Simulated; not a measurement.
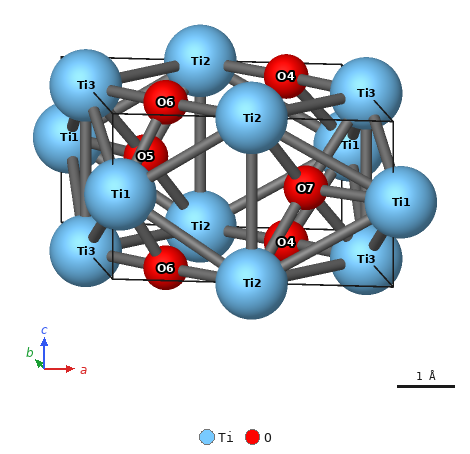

**Figure 1.** The input geometry (ball-and-stick view of the cell of the calculation, seen slightly off an axis; atoms are numbered from 1 in the order of the input). An atom can appear more than once, as a periodic image.

# Single-point calculation of Ti3O4

System: Ti3O4 (P1, 7 atoms in the cell).
Method: DFT PBEsol, scalar-relativistic, plane waves, PAW, no spin polarisation.

The structure derives from a Materials Project entry. It belongs to a series of runs on one base structure; here: atom 1 moved 0.30 A. Figures and captions count atoms from 1; the log counts them from 0 in places.

### Input
```yaml
crystal:
  lattice:
    - [2.912816229, -4.0303540212, 0.0]
    - [2.912816229, 4.0303540212, 0.0]
    - [0.0, 0.0, 2.9690273776]
  atoms:
    - { symbol: Ti, position: [0.0366978391, 0.0496716481, 0.4966897937] }
    - { symbol: Ti, position: [0.4938836935, -0.008278608, 0.0005517011] }
    - { symbol: Ti, position: [-0.0061163065, 0.491721392, 0.0005517011] }
    - { symbol: O, position: [0.7566670046, 0.7545047031, 0.0005517011] }
    - { symbol: O, position: [0.2527602484, 0.7328448371, 0.5005517011] }
    - { symbol: O, position: [0.2311003824, 0.2289380809, 0.0005517011] }
    - { symbol: O, position: [0.7350071386, 0.2505979469, 0.5005517011] }
basis:
  ecutwfc: 420
kpoints:
  mp_grid: { grid: [8, 8, 12] }
hamiltonian:
  xc: pbesol
scf:
  occupations: { method: gaussian, width: 0.15 }
output:
  forces: true
  stress: true
  eigenvalues: true
```

Command:
```bash
dft run input.yaml --threads 2 --pin off --max-ram 5120MiB --backend cpu --events-out ev --progress --plain --runs-dir out
```

### The program's output
```
Engine: dft, x86_64-unknown-linux-gnu
Pseudopotentials: kind: paw
Pseudopotential: Ti, paw, valence charge 12, recommended cutoff 420 eV (normal), Ti.paw
Pseudopotential: O, paw, valence charge 6, recommended cutoff 420 eV (normal), O.paw
Functional definition: PBEsol
  exchange = pbesol_x
  correlation = pbesol_c
Crystal: 7 atoms, lattice volume = 69.711 Å³
Basis set: ecut = 420 eV, 1341 PW (Γ), exchange–correlation on 72×72×40 points (8 copies of the dense FFT grid, shifted against one another)
Bands: 37, of which v1, the nominal top of the filled ones, is band 30 counted from 1 (29 counted from 0)
Symmetry: 1 space group operations
Space group: P1 (ITA 1), of the structure as read, at distance tolerance 4.1e-5 Å
k-points: 388 of 768 (time reversal used)
Non-local potential: Ti, projectors of the file, l = 0: 3, l = 1: 2, l = 2: 3, l = 3: 1
Non-local potential: O, projectors of the file, l = 0: 2, l = 1: 2, l = 2: 1
PAW form: soft (Blöchl's): semilocal exchange-correlation on the pseudo side does not see the compensation charge
PAW frozen core: Ti, regenerated for the run's functional, and the local potential with it (the file was generated under x = pbe(κ = 0.804, μ = 0.2195149727645171), c = pbe(β = 0.06672455060314922))
PAW frozen core: O, regenerated for the run's functional, and the local potential with it (the file was generated under x = pbe(κ = 0.804, μ = 0.2195149727645171), c = pbe(β = 0.06672455060314922))
PAW one-centre angular grid: Ti, 590 points (default); XC on 64 Gauss nodes
PAW one-centre angular grid: O, 110 points (default); XC on 64 Gauss nodes
Initial density: superposition of atomic densities (neutral atoms: chi_scale 0, normalization atom), corrected by the library's trained network
Initial wavefunctions: pseudopotential atomic-orbital guess
Functional: x = pbesol(κ = 0.804, μ = 0.12345679012345678), c = pbesol(β = 0.046)
SCF iter   1: F=—  HF=-9674.369306 eV  |F-HF|=—  |Δ(HF+E_count)|=         —  Δρ=1.92e-2  dr2=1.98e-1  ethr=1.77e-3  ⟨swp⟩=4.8  Hψ=54862  notcnv=0
preconditioner: auto → LDOS  [metal: Δε(μ)=0.004 eV  Ē_g=10.112 eV  σ=0.150 eV  W_gap=0.01  n_scr=26 (ndim 8)  ℏωp=26.7 eV  f_vac=0.036  D(μ)=2.28/eV (n_scr^D=10)  β→1.0]
SCF iter   2: F=—  HF=-9674.361698 eV  |F-HF|=—  |Δ(HF+E_count)|=   7.61e-3  Δρ=1.85e-2  dr2=1.62e-1  ethr=3.29e-4  ⟨swp⟩=3.0  Hψ=37383  notcnv=0  defer=535
SCF iter   3: F=—  HF=-9674.317614 eV  |F-HF|=—  |Δ(HF+E_count)|=   4.41e-2  Δρ=1.45e-3  dr2=1.50e-3  ethr=2.69e-4  ⟨swp⟩=2.0  Hψ=22982  notcnv=0  defer=535
SCF iter   4: F=—  HF=-9674.317563 eV  |F-HF|=—  |Δ(HF+E_count)|=   5.12e-5  Δρ=5.70e-4  dr2=1.86e-4  ethr=2.51e-6  ⟨swp⟩=2.4  Hψ=24320  notcnv=0  defer=535
SCF iter   5: F=—  HF=-9674.317525 eV  |F-HF|=—  |Δ(HF+E_count)|=   3.77e-5  Δρ=8.36e-5  dr2=3.02e-6  ethr=3.10e-7  ⟨swp⟩=2.0  Hψ=19757  notcnv=0  defer=535
SCF iter   6: F=—  HF=-9674.317482 eV  |F-HF|=—  |Δ(HF+E_count)|=   4.27e-5  Δρ=2.82e-5  dr2=3.49e-7  ethr=5.04e-9  ⟨swp⟩=2.0  Hψ=25847  notcnv=0  defer=534
SCF iter   7: F=-9674.317482 eV  HF=-9674.317482 eV  |F-HF|=2.20e-9  |Δ(HF+E_count)|=   4.97e-8  Δρ=7.32e-6  dr2=2.40e-8  ethr=1.67e-10  ⟨swp⟩=10.6  Hψ=62257  notcnv=0
SCF 1 converged in 7 iterations: F = -9674.317482 eV  dr2 = 2.40e-8
  greatest PAW one-centre occupation: 0.999 electrons in one spin orbital (limit 2), on the Ti atom at site 1 (counted from 0), in its partial waves of l = 0
SCF converged after 7 iterations
Free energy (F): -9674.317482 eV
Harris-Foulkes:  -9674.317482 eV  (|F-HF|=2.20e-9)
Internal energy: -9674.290586 eV  (E = F + TS)
E sigma→0 (E₀):  -9674.304034 eV
Entropy (-TS):   -0.026897 eV (-3.842 meV/atom)
Fermi energy:    14.586963 eV
--- Per-component energies (eV) ---
  E_band       = -407.428813
  E_kinetic    = 1530.823551
  E_local      = -3725.368988  (includes V_loc(G=0)·N_el)
  E_nonlocal   = 218.870735
  E_hartree    = 1484.342491
  E_xc         = -587.234783
  E_vxc        = -746.375298  (∫ρ·V_xc dr)
  E_paw        = -3677.146984  (= ΣΔE_a)
  E_vpaw       = -654.073457  (= ΣTr[D̂ρ^β])
  E_aug_tail   = 0.010098  (compensation charges beyond the density's cutoff)
  E_ewald      = -4919.146012
  E_core_change = 0.559305  (= ΣΔE_core)
  E_smearing   = -0.026897  (= −TS)
  E_closure    = 0.000000  (closes the sum)
  Σ components = -9674.317482   (vs F -9674.317482, Δ=0.00e0)
--- Forces (eV/Å), atoms counted from 1 ---
  atom   1  Ti    -4.55561611    -0.76197696     0.28387559
  atom   2  Ti    -0.08185274    -1.27109002    -0.00516975
  atom   3  Ti    -0.27653904     1.02587627    -0.00744318
  atom   4  O      1.61766263     0.23205974     0.00182637
  atom   5  O      0.38003274     0.73990580    -0.01694356
  atom   6  O      2.74708758    -0.13872735    -0.25118910
  atom   7  O      0.16932402     0.17395414    -0.00495840
  max |Σ_I F_I| component: 9.91e-5 eV/Å
--- Stress (GPa, compression-positive) ---
        1.340402      -0.866292      -0.762791
       -0.866291       0.184112       0.065996
       -0.762791       0.065996      11.243123
  P = ⅓ Tr σ = 4.2559 GPa (42.559 kbar)
--- Band table (eV; the first three rows and the last of 388) ---
  k-point 0: bands = ["-43.3118", "-43.1799", "-42.9626", "-20.2160", "-20.0481", "-19.7500", "-19.5933", "-19.4979", "-19.4211", "-19.3619", "-19.2986", "-19.0919", "-6.9065", "-6.1721", "-5.3532", "-4.3666", "5.5510", "5.7392", "6.9983", "7.2342", "7.4417", "7.8771", "8.4819", "9.2425", "9.2505", "10.3916", "10.8127", "11.0007", "12.0917", "14.0279", "14.7647", "15.5130", "15.6053", "15.9306", "16.0979", "16.1656", "16.3589"]
  k-point 1: bands = ["-43.3082", "-43.1766", "-42.9611", "-20.2000", "-20.0408", "-19.7445", "-19.6217", "-19.4943", "-19.4515", "-19.3677", "-19.3328", "-19.0970", "-6.8377", "-6.1338", "-5.3953", "-4.3706", "5.6546", "5.8390", "7.0021", "7.2798", "7.4173", "7.8976", "8.5170", "8.9291", "9.1092", "10.3082", "10.7314", "10.8095", "12.3706", "14.0302", "14.7939", "15.6513", "15.7852", "15.8801", "16.0360", "16.1327", "16.4184"]
  k-point 2: bands = ["-43.2984", "-43.1677", "-42.9570", "-20.1549", "-20.0260", "-19.7311", "-19.6929", "-19.5324", "-19.4844", "-19.4296", "-19.3766", "-19.1146", "-6.6489", "-6.0338", "-5.5084", "-4.3783", "5.9344", "6.1273", "7.0276", "7.3314", "7.4315", "7.9570", "8.1999", "8.6208", "8.7667", "10.0800", "10.1943", "10.7022", "13.0051", "14.0584", "14.8659", "15.4758", "15.8026", "15.8878", "16.2224", "16.4700", "16.5428"]
  k-point 387: bands = ["-43.2583", "-43.1294", "-42.9413", "-20.3750", "-20.0740", "-19.8560", "-19.8194", "-19.6826", "-19.4483", "-19.4427", "-19.4146", "-19.1339", "-6.1855", "-6.0140", "-5.3687", "-4.2573", "5.3506", "6.0158", "6.9575", "7.4295", "7.4521", "7.5474", "8.5257", "9.0095", "9.3554", "9.7346", "9.9667", "10.1372", "12.3207", "12.5924", "15.8004", "15.9944", "16.0061", "16.2533", "16.7108", "16.7969", "16.8378"]
```

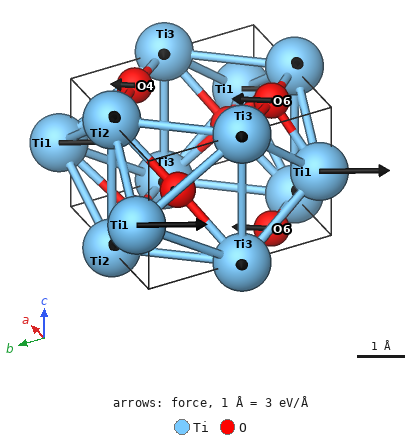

**Figure 2.** Forces on the atoms as black arrows (ball-and-stick view of the cell of the calculation, seen at an oblique angle; atoms are numbered from 1 in the order of the input); the smallest are left out. The largest act on Ti1 (4.63 eV/Å); O6 (2.76 eV/Å); O4 (1.63 eV/Å). The geometry is not a stationary point of this energy.

### Summary

- outcome: converged
- space group (tolerance 0.01 Å): P1 (1)
- electrons treated: 60
- free energy: −9674.3175 eV
- Fermi energy: 14.587 eV
- gap on the k-point mesh: none (metallic)
- pressure: 4.26 GPa
- largest force (length of the vector): 4.628 eV/Å
- hardware: 2 threads of Intel Xeon (Granite Rapids), 32 GiB of memory available, shared host
- wall time: 24 s (CPU time 48 s)
- peak memory: 0.96 GiB
